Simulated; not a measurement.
**CH4BClN2: a spread of methods and bases**

Aim: run CH4BClN2 under a spread of inputs, and see what each costs and gives.

Computed with an electronic-structure code, Gaussian basis. Level: the settings change from run to run.

### Step 1. The relaxed structure

The geometry comes from an earlier relaxation with PBE0-D4 in a triple-zeta def2 set; it is a stationary point, not always the lowest conformer.

SMILES `N=C(N)BCl`, 9 atoms, charge 0, spin multiplicity 1.

Atoms are counted from 1 here; the program's logs count them from 0.

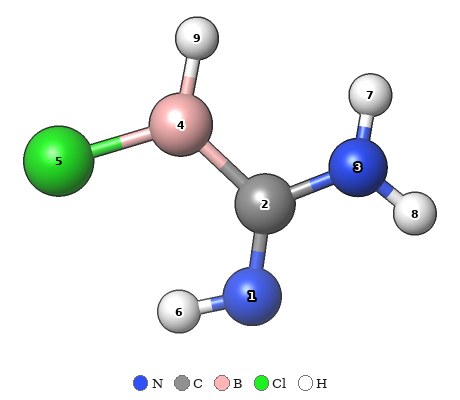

The geometry (nitrogen blue, carbon grey, boron pink, chlorine green, hydrogen white); atoms are numbered from 1 in the order of the file.

### Step 2. wB97M-V/aug-cc-pVTZ

This run has atoms shaken by 0.03 Å.

The input, in.yaml:

```yaml
crystal:
  periodic: [false, false, false]
  atoms:
    - {symbol: N, position_ang: [1.170504, 0.594192, -0.991890]}
    - {symbol: C, position_ang: [0.312665, -0.049912, -0.159095]}
    - {symbol: N, position_ang: [0.572264, -1.351252, 0.125955]}
    - {symbol: B, position_ang: [-0.983730, 0.568795, 0.393031]}
    - {symbol: Cl, position_ang: [-1.469834, 2.223352, -0.106089]}
    - {symbol: H, position_ang: [0.828430, 1.519417, -1.132294]}
    - {symbol: H, position_ang: [0.009891, -1.792009, 0.918553]}
    - {symbol: H, position_ang: [1.395175, -1.763492, -0.177336]}
    - {symbol: H, position_ang: [-1.638065, 0.004714, 1.062895]}
basis:
  gaussian: {orbitals: aug-cc-pVTZ}
hamiltonian: {xc: {name: wB97M-V}}
```

The run is started by

```bash
dft run in.yaml --threads 2 --pin off --events-out ev --progress --plain --max-ram 4352MiB
```

Output, cut to the lines that bear on the results:

```text
Functional definition: wB97M-V
  name "wB97M-V"
  cite "Mardirossian & Head-Gordon, J. Chem. Phys. 144, 214110 (2016) doi:10.1063/1.4952647"
  cite "Becke, J. Chem. Phys. 107, 8554 (1997) doi:10.1063/1.475007"
  cite "Vydrov & Van Voorhis, J. Chem. Phys. 133, 244103 (2010) doi:10.1063/1.3521275"
  # Of w^i u^j: cxij and so on, Table III.
[...]
  gx(w, u) = 1 - cx + cx01*u + cx10*w
  gss(w, u) = css00 + css04*u^4 + css10*w + css20*w^2 + css43*w^4*u^3
  gos(w, u) = cos00 + cos10*w + (cos20 + cos21*u)*w^2 + (cos60 + cos61*u)*w^6
[...]
      + integral(e_c_pw_mod_opposite_spin*gos(b97_w_opposite, b97_u_opposite)) + vv10(b, c)
1451 factors; their error is unknown
499 factors; integrals over basis functions are off by at most 2.3e-5 eV
[...]
mean field -17281.22780428 eV, -635.0734081705 hartree, gradient 7.7e-5 eV, S^2 0.000000; 0 other end points of the search recorded, 0 dependent functions left out
reference -17281.22787642 eV, -635.0734108215 hartree; 23, 23 occupied and 303, 303 virtual orbitals, 1451 factors
Total energy: -17281.22787642 eV, -635.0734108215 hartree
```

Wall time 25 s (2 threads of Arm Neoverse V1, shared host); peak memory 1.1 GiB.

### Step 3. r2SCAN0/6-31G*

Set apart from the defaults: atoms shaken by 0.15 Å, a grid of angular degree 23.

The input, in.yaml:

```yaml
crystal:
  periodic: [false, false, false]
  atoms:
    - {symbol: N, position_ang: [1.129320, 0.678114, -1.034491]}
    - {symbol: C, position_ang: [0.085487, -0.055717, -0.138563]}
    - {symbol: N, position_ang: [0.652313, -1.598903, -0.043517]}
    - {symbol: B, position_ang: [-0.806979, 0.903058, 0.449230]}
    - {symbol: Cl, position_ang: [-1.434117, 2.123367, 0.076152]}
    - {symbol: H, position_ang: [0.990057, 1.414810, -1.085512]}
    - {symbol: H, position_ang: [0.004142, -1.833433, 0.949798]}
    - {symbol: H, position_ang: [1.620070, -1.939611, -0.105618]}
    - {symbol: H, position_ang: [-1.667158, 0.220887, 1.051845]}
basis:
  gaussian: {orbitals: "6-31G*", final_grid: {core_spheres: 8, valence_spheres: 7, degree: 23}}
hamiltonian: {xc: {name: r2SCAN0}}
```

Same command.

Output, cut to the lines that bear on the results:

```text
Functional definition: r2SCAN0
  name "r2SCAN0"
  cite "Bursch, Neugebauer, Ehlert & Grimme, J. Chem. Phys. 156, 134105 (2022) doi:10.1063/5.0086040"
  cite "Furness, Kaplan, Ning, Perdew & Sun, J. Phys. Chem. Lett. 11, 8208 (2020) doi:10.1021/acs.jpclett.0c02405"
  cite "Furness, Kaplan, Ning, Perdew & Sun, J. Phys. Chem. Lett. 11, 9248 (2020) doi:10.1021/acs.jpclett.0c03077"
  parent r2scan
[...]
855 factors; integrals over basis functions are off by at most 6.6e-4 eV
[...]
mean field -17266.02610147 eV, -634.5147558962 hartree, gradient 2.3e-5 eV, S^2 0.000000; 0 other end points of the search recorded, 0 dependent functions left out
reference -17266.02610687 eV, -634.5147560946 hartree; 23, 23 occupied and 64, 64 virtual orbitals, 855 factors
Total energy: -17266.02610687 eV, -634.5147560946 hartree
```

It took 1.6 s on 2 threads of Arm Neoverse V1, shared host.

### Step 4. r2SCANh/6-31G

Options: D3(BJ) dispersion.

The input, in.yaml:

```yaml
crystal:
  periodic: [false, false, false]
  atoms:
    - {symbol: N, position_ang: [1.162926, 0.580649, -0.949525]}
    - {symbol: C, position_ang: [0.319590, -0.039264, -0.210951]}
    - {symbol: N, position_ang: [0.532442, -1.350178, 0.114415]}
    - {symbol: B, position_ang: [-1.008510, 0.577976, 0.365781]}
    - {symbol: Cl, position_ang: [-1.484359, 2.183542, -0.082661]}
    - {symbol: H, position_ang: [0.831409, 1.523501, -1.136339]}
    - {symbol: H, position_ang: [0.022736, -1.762393, 0.873314]}
    - {symbol: H, position_ang: [1.428016, -1.748738, -0.116759]}
    - {symbol: H, position_ang: [-1.715652, -0.011292, 1.125626]}
basis:
  gaussian: {orbitals: 6-31G}
hamiltonian: {xc: {name: r2SCANh}, dispersion: d3bj}
```

The command is unchanged.

Output, cut to the lines that bear on the results:

```text
Warning: the engine holds no damping parameters fitted to this dispersion correction and functional, so the run takes those fitted to r2scanh beside the three-body term, which d3bj leaves out (hamiltonian.dispersion, under Limitations)
Functional definition: r2SCANh
  name "r2SCANh"
  cite "Bursch, Neugebauer, Ehlert & Grimme, J. Chem. Phys. 156, 134105 (2022) doi:10.1063/5.0086040"
  cite "Furness, Kaplan, Ning, Perdew & Sun, J. Phys. Chem. Lett. 11, 8208 (2020) doi:10.1021/acs.jpclett.0c02405"
  cite "Furness, Kaplan, Ning, Perdew & Sun, J. Phys. Chem. Lett. 11, 9248 (2020) doi:10.1021/acs.jpclett.0c03077"
  parent r2scan
[...]
785 factors; integrals over basis functions are off by at most 2.1e-4 eV
[...]
mean field -17275.12398913 eV, -634.8490971008 hartree, gradient 1.3e-5 eV, S^2 0.000000; 0 other end points of the search recorded, 0 dependent functions left out
reference -17275.12399507 eV, -634.8490973193 hartree; 23, 23 occupied and 34, 34 virtual orbitals, 785 factors
Total energy: -17275.18063614 eV, -634.8511788403 hartree
```

It took 2.2 s on 2 threads of Arm Neoverse V1, shared host.

### Step 5. SVWN5/cc-pVTZ

in.yaml: that of step 4 with these lines changed.

```diff
@@ -13,3 +13,3 @@
 basis:
-  gaussian: {orbitals: 6-31G}
-hamiltonian: {xc: {name: r2SCANh}, dispersion: d3bj}
+  gaussian: {orbitals: cc-pVTZ}
+hamiltonian: {xc: {name: SVWN5}}
```

Launched as before.

Output:

```text
Functional definition: SVWN5
  name "SVWN5"
  cite "Dirac, Proc. Camb. Phil. Soc. 26, 376 (1930) doi:10.1017/S0305004100016108"
  cite "Slater, Phys. Rev. 81, 385 (1951) doi:10.1103/PhysRev.81.385"
  cite "Vosko, Wilk & Nusair, Can. J. Phys. 58, 1200 (1980) doi:10.1139/p80-159"
  exchange = slater_x
  correlation = vwn5_c
1239 factors; their error is unknown
mean field evaluation 1: about -17188.7280 eV, gradient 8.0e1 eV
mean field evaluation 2: about -17090.5624 eV, gradient 1.8e2 eV
mean field evaluation 4: about -17198.1895 eV, gradient 4.2e1 eV
mean field evaluation 8: about -17202.2161 eV, gradient 4.2e-1 eV
mean field evaluation 16: about -17202.1828 eV, gradient 9.2e-4 eV
mean field -17202.18280869 eV, -632.1685581612 hartree, gradient 6.1e-5 eV, S^2 0.000000; 0 other end points of the search recorded, 0 dependent functions left out
reference -17202.18284297 eV, -632.1685594209 hartree; 23, 23 occupied and 187, 187 virtual orbitals, 1239 factors
Total energy: -17202.18284297 eV, -632.1685594209 hartree
```

Run time: 1.6 s. Hardware: 2 threads of Arm Neoverse V1, shared host.

### Step 6. B2GP-PLYP/x2c-TZVPPall

Set apart from the defaults: the search for lower states set to off.

in.yaml: that of step 5 with these lines changed.

```diff
@@ -13,3 +13,4 @@
 basis:
-  gaussian: {orbitals: cc-pVTZ}
-hamiltonian: {xc: {name: SVWN5}}
+  gaussian: {orbitals: x2c-TZVPPall}
+hamiltonian: {xc: {name: B2GP-PLYP}}
+scf: {lower_state_search: off}
```

The command is unchanged.

Output, cut to the lines that bear on the results:

```text
Functional definition: B2GP-PLYP
  name "B2GP-PLYP"
  cite "Karton, Tarnopolsky, Lamère, Schatz & Martin, J. Phys. Chem. A 112, 12868 (2008) doi:10.1021/jp801805p"
  cite "Becke, Phys. Rev. A 38, 3098 (1988) doi:10.1103/PhysRevA.38.3098"
  cite "Lee, Yang & Parr, Phys. Rev. B 37, 785 (1988) doi:10.1103/PhysRevB.37.785"
[...]
1342 factors; integrals over basis functions are off by at most 9.9e-4 eV
[...]
mean field -17305.36803517 eV, -635.9605452929 hartree, gradient 3.2e-6 eV, S^2 0.000000; 0 other end points of the search recorded, 0 dependent functions left out
9 core orbitals not correlated: weight in the atoms' cores, before any rotation towards them, 1.000 or more for the frozen orbitals, at most 0.000 for the correlated occupied ones
reference -17305.36815306 eV, -635.9605496253 hartree; 14, 14 occupied and 199, 199 virtual orbitals, 1342 factors
second order -26.94386516 eV of doubles, -0.00000000 eV of singles
Total energy: -17315.06794452 eV, -636.3170103867 hartree
Relativity: scalar
Checks for a lower state left out: stability, starts, cluster_reference, orbital_swaps, neighbouring_geometries, increment
```

Wall time 4.8 s (2 threads of Arm Neoverse V1, shared host); peak memory 0.48 GiB.

### Step 7. SPW92/ANO-RCC-VTZP

Options: unrestricted orbitals.

in.yaml: that of step 6 with these lines changed.

```diff
@@ -13,4 +13,5 @@
 basis:
-  gaussian: {orbitals: x2c-TZVPPall}
-hamiltonian: {xc: {name: B2GP-PLYP}}
-scf: {lower_state_search: off}
+  gaussian: {orbitals: ANO-RCC-VTZP}
+magnetization: {spin_polarized: true, initial_magnetization: 0}
+hamiltonian: {xc: {name: SPW92}}
+output: {forces: true}
```

The command is unchanged.

Output, cut to the lines that bear on the results:

```text
Functional definition: SPW92
  name "SPW92"
  cite "Dirac, Proc. Camb. Phil. Soc. 26, 376 (1930) doi:10.1017/S0305004100016108"
  cite "Slater, Phys. Rev. 81, 385 (1951) doi:10.1103/PhysRev.81.385"
  cite "Perdew & Wang, Phys. Rev. B 45, 13244 (1992) doi:10.1103/PhysRevB.45.13244"
[...]
1506 factors; their error is unknown
[...]
mean field -17242.50909588 eV, -633.6505218810 hartree, gradient 1.4e-5 eV, S^2 0.000000; 0 other end points of the search recorded, 0 dependent functions left out
[...]
reference -17242.50915997 eV, -633.6505242364 hartree; 23, 23 occupied and 187, 187 virtual orbitals, 1506 factors
Total energy: -17242.50915997 eV, -633.6505242364 hartree
Relativity: scalar
Atom 0 at     1.162926     0.580649    -0.949525 Å, force     0.269335    -0.311226    -0.020910 eV/Å
Atom 1 at     0.319590    -0.039264    -0.210951 Å, force    -0.392652    -0.169508     0.244008 eV/Å
Atom 2 at     0.532442    -1.350178     0.114415 Å, force    -0.209786     0.622346    -0.216080 eV/Å
Atom 3 at    -1.008510     0.577976     0.365781 Å, force     0.343768     0.080767    -0.262839 eV/Å
Atom 4 at    -1.484359     2.183542    -0.082661 Å, force     0.133587    -0.210286     0.017699 eV/Å
Atom 5 at     0.831409     1.523501    -1.136339 Å, force    -0.156638     0.482173    -0.109514 eV/Å
Atom 6 at     0.022736    -1.762393     0.873314 Å, force    -0.325862    -0.208428     0.375823 eV/Å
Atom 7 at     1.428016    -1.748738    -0.116759 Å, force     0.478993    -0.186862    -0.173817 eV/Å
Atom 8 at    -1.715652    -0.011292     1.125626 Å, force    -0.140744    -0.098976     0.145629 eV/Å
Dipole moment:    -0.217688    -0.290189     0.365433 e Å
```

Wall time 8.5 s (2 threads of Arm Neoverse V1, shared host); peak memory 0.4 GiB.

Largest force 0.691 eV/Å, dipole 2.47 D, ⟨S²⟩ 0.000.

### Step 8. B2GP-PLYP/def2-mTZVP

Options: charge -1, multiplicity 2, the search for lower states set to light.

in.yaml: that of step 7 with these lines changed.

```diff
@@ -13,5 +13,6 @@
 basis:
-  gaussian: {orbitals: ANO-RCC-VTZP}
-magnetization: {spin_polarized: true, initial_magnetization: 0}
-hamiltonian: {xc: {name: SPW92}}
-output: {forces: true}
+  gaussian: {orbitals: def2-mTZVP}
+total_charge: -1
+magnetization: {spin_polarized: true, initial_magnetization: 1}
+hamiltonian: {xc: {name: B2GP-PLYP}}
+scf: {lower_state_search: light}
```

Launched as before.

Output, cut to the lines that bear on the results:

```text
Functional definition: B2GP-PLYP
  name "B2GP-PLYP"
  cite "Karton, Tarnopolsky, Lamère, Schatz & Martin, J. Phys. Chem. A 112, 12868 (2008) doi:10.1021/jp801805p"
  cite "Becke, Phys. Rev. A 38, 3098 (1988) doi:10.1103/PhysRevA.38.3098"
  cite "Lee, Yang & Parr, Phys. Rev. B 37, 785 (1988) doi:10.1103/PhysRevB.37.785"
[...]
991 factors; integrals over basis functions are off by at most 9.8e-4 eV
[...]
mean field -17264.02057578 eV, -634.4410541865 hartree, gradient 8.4e-6 eV, S^2 0.765845; 0 other end points of the search recorded, 0 dependent functions left out
9 core orbitals not correlated: weight in the atoms' cores, before any rotation towards them, 1.000 or more for the frozen orbitals, at most 0.000 for the correlated occupied ones
reference -17264.02069636 eV, -634.4410586177 hartree; 15, 14 occupied and 86, 87 virtual orbitals, 991 factors
second order -22.08220197 eV of doubles, -0.00000000 eV of singles
Total energy: -17271.97028907 eV, -634.7332007613 hartree
```

It took 4.8 s on 2 threads of Arm Neoverse V1, shared host; peak memory 0.28 GiB.

⟨S²⟩ 0.766.

### Step 9. wB97X/x2c-TZVPPall

Options: unrestricted orbitals, high accuracy, the search for lower states set to full.

in.yaml: that of step 8 with these lines changed.

```diff
@@ -13,6 +13,6 @@
 basis:
-  gaussian: {orbitals: def2-mTZVP}
-total_charge: -1
-magnetization: {spin_polarized: true, initial_magnetization: 1}
-hamiltonian: {xc: {name: B2GP-PLYP}}
-scf: {lower_state_search: light}
+  gaussian: {orbitals: x2c-TZVPPall}
+magnetization: {spin_polarized: true, initial_magnetization: 0}
+hamiltonian: {xc: {name: wB97X}}
+accuracy: high
+scf: {lower_state_search: full}
```

Launched as before.

Output, cut to the lines that bear on the results:

```text
Functional definition: wB97X
  name "wB97X"
  cite "Chai & Head-Gordon, J. Chem. Phys. 128, 084106 (2008) doi:10.1063/1.2834918"
  cite "Becke, J. Chem. Phys. 107, 8554 (1997) doi:10.1063/1.475007"
[...]
  # The coefficients of nought are those of the uniform gas.
[...]
      + exact_x_lr(omega)
[...]
      + integral(e_c_pw_opposite_spin*poly(b97_u_opposite, 1, cos1, cos2, cos3, cos4))
3843 factors; integrals over basis functions are off by at most 3.4e-8 eV
453 factors; integrals over basis functions are off by at most 1.8e-9 eV
[...]
mean field -17323.66631495 eV, -636.6329946716 hartree, gradient 1.6e-8 eV, S^2 0.000000; 0 other end points of the search recorded, 0 dependent functions left out
reference -17323.66631179 eV, -636.6329945554 hartree; 23, 23 occupied and 199, 199 virtual orbitals, 3843 factors
Total energy: -17323.66631179 eV, -636.6329945554 hartree
Relativity: scalar
```

Run time: 82 s. Hardware: 2 threads of Arm Neoverse V1, shared host; peak memory 2.2 GiB.

⟨S²⟩ 0.000.

### Step 10. wB97X/aug-cc-pVTZ

This run has density fitting with cc-pVTZ-jkfit, the search for lower states set to light.

in.yaml: that of step 9 with these lines changed.

```diff
@@ -13,6 +13,4 @@
 basis:
-  gaussian: {orbitals: x2c-TZVPPall}
-magnetization: {spin_polarized: true, initial_magnetization: 0}
+  gaussian: {orbitals: aug-cc-pVTZ, fitting: {mean_field: cc-pVTZ-jkfit}}
 hamiltonian: {xc: {name: wB97X}}
-accuracy: high
-scf: {lower_state_search: full}
+scf: {lower_state_search: light}
```

Same command.

Output, cut to the lines that bear on the results:

```text
Functional definition: wB97X
  name "wB97X"
  cite "Chai & Head-Gordon, J. Chem. Phys. 128, 084106 (2008) doi:10.1063/1.2834918"
  cite "Becke, J. Chem. Phys. 107, 8554 (1997) doi:10.1063/1.475007"
[...]
  # The coefficients of nought are those of the uniform gas.
[...]
      + exact_x_lr(omega)
[...]
      + integral(e_c_pw_opposite_spin*poly(b97_u_opposite, 1, cos1, cos2, cos3, cos4))
557 factors; integrals over basis functions are off by at most 6.8e-1 eV
557 factors; integrals over basis functions are off by at most 8.6e-3 eV
[...]
mean field -17282.80444705 eV, -635.1313487234 hartree, gradient 3.8e-5 eV, S^2 0.000000; 0 other end points of the search recorded, 0 dependent functions left out
reference -17282.80439564 eV, -635.1313468342 hartree; 23, 23 occupied and 303, 303 virtual orbitals, 557 factors
Total energy: -17282.80439564 eV, -635.1313468342 hartree
```

Run time: 16 s. Hardware: 2 threads of Arm Neoverse V1, shared host; peak memory 0.99 GiB.

### Step 11. All runs side by side

```tsv
level	charge	multiplicity	geometry	functions	energy (eV)	time
wB97M-V/aug-cc-pVTZ	0	1	shaken	326	-17281.228	25 s
r2SCAN0/6-31G*	0	1	shaken	87	-17266.026	1.6 s
r2SCANh/6-31G	0	1	relaxed	57	-17275.181	2.2 s
SVWN5/cc-pVTZ	0	1	relaxed	210	-17202.183	1.6 s
B2GP-PLYP/x2c-TZVPPall	0	1	relaxed	222	-17315.068	4.8 s
SPW92/ANO-RCC-VTZP	0	1	relaxed	210	-17242.509	8.5 s
B2GP-PLYP/def2-mTZVP	-1	2	relaxed	110	-17271.970	4.8 s
wB97X/x2c-TZVPPall	0	1	relaxed	222	-17323.666	82 s
wB97X/aug-cc-pVTZ	0	1	relaxed	326	-17282.804	16 s
```

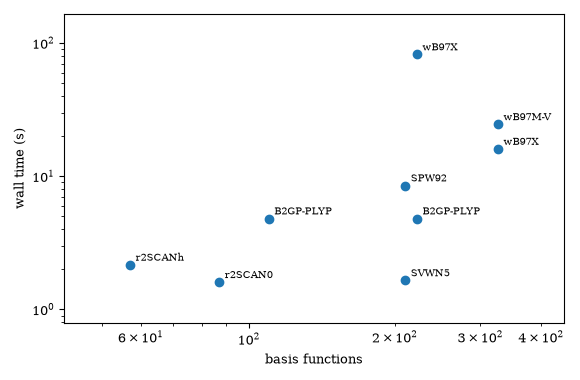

Wall time against the number of basis functions (shared host).

### Step 12. Results

```
                                         quantity                     value
                                             runs                         9
                                         quickest     r2SCAN0/6-31G*, 1.6 s
                                          slowest  wB97X/x2c-TZVPPall, 82 s
spread of total energies, same state and geometry                  121.5 eV
```

What this shows: Run time spans a factor of 51, from r2SCAN0/6-31G* to wB97X/x2c-TZVPPall. The jobs differ in tasks and options as well as level. Total energies at one charge and spin differ by 121 eV between levels, so only differences within one level mean anything. Some of these runs are scalar-relativistic and others not, which shifts the totals of all-electron atoms past neon by eV; core potentials, where a basis has them, take the core out of the total altogether. At the PBE0-D4/def2-TZVP geometry and in the same state, runs without warnings or point charges leave forces up to 0.69 eV/Å (SPW92/ANO-RCC-VTZP).
